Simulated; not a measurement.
Single-point calculation of CO

CO, computed with RKS r2SCAN-D4/def2-TZVPPD.

The geometry is one partner of a complex, in the basis of both. The input adds 3 ghost centres (basis functions without nuclei or electrons, not drawn) at the places of a partner molecule, so the energy is that in the basis of the pair. The geometry comes from this level: PBE0-D4/def2-TZVP.

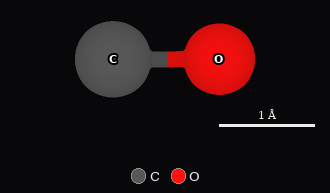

The structure (ball-and-stick view, seen on its broad side). Bond lengths as drawn: C–O 1.12 Å.

**Results in brief**

```csv
quantity,value
outcome,converged
total energy,−3083.0206 eV
mean-field energy,−3083.0183 eV
dispersion energy,−0.0023 eV
SCF solution under orbital rotations,stable
hardware,"2 threads of Arm Neoverse V1, 23 GiB of memory available, shared host"
wall time,2 s (CPU time 3.6 s)
peak memory,0.38 GiB
```

**Input file**
```yaml
crystal:
  periodic: [false, false, false]
  atoms:
    - {symbol: C, position_ang: [0.233311, 0.297658, -2.084055]}
    - {symbol: O, position_ang: [0.000290, -0.064334, -3.121270]}
basis:
  gaussian:
    orbitals: "def2-TZVPPD.json"
    ghost_atoms:
      - {symbol: Se, position_ang: [-0.486919, -0.343966, 1.259170]}
      - {symbol: H, position_ang: [0.659998, 0.567502, 1.225487]}
      - {symbol: H, position_ang: [-0.406581, -0.456959, 2.720669]}
hamiltonian: {xc: r2scan, dispersion: d4}
```

Run as:
```bash
dft run in.yaml --threads 2 --pin off --events-out ev --progress --plain --max-ram 5222MiB
```

**The program's output**
```
Functional definition: r2SCAN
  name "r2SCAN"
  cite "Furness, Kaplan, Ning, Perdew & Sun, J. Phys. Chem. Lett. 11, 8208 (2020) doi:10.1021/acs.jpclett.0c02405"
  cite "Furness, Kaplan, Ning, Perdew & Sun, J. Phys. Chem. Lett. 11, 9248 (2020) doi:10.1021/acs.jpclett.0c03077"
  parent r2scan
  parameter k0 = 0.174
  parameter k1 = 0.065
  parameter a1 = 4.9479
  exchange = r2scan_x(k0 = k0, k1 = k1, a1 = a1)
  correlation = r2scan_c
877 factors; their error is unknown
mean field evaluation 1: about -3081.1216 eV, gradient 3.6e1 eV
mean field evaluation 2: about -3074.3546 eV, gradient 7.2e1 eV
mean field evaluation 4: about -3083.0165 eV, gradient 8.7e-1 eV
mean field evaluation 8: about -3083.0183 eV, gradient 1.4e-2 eV
mean field -3083.01827187 eV, -113.2988317464 hartree, gradient 1.4e-5 eV, S^2 0.000000; 0 other end points of the search recorded, 0 dependent functions left out
reference -3083.01828387 eV, -113.2988321875 hartree; 7, 7 occupied and 161, 161 virtual orbitals, 877 factors
Total energy: -3083.02062396 eV, -113.2989181842 hartree
```
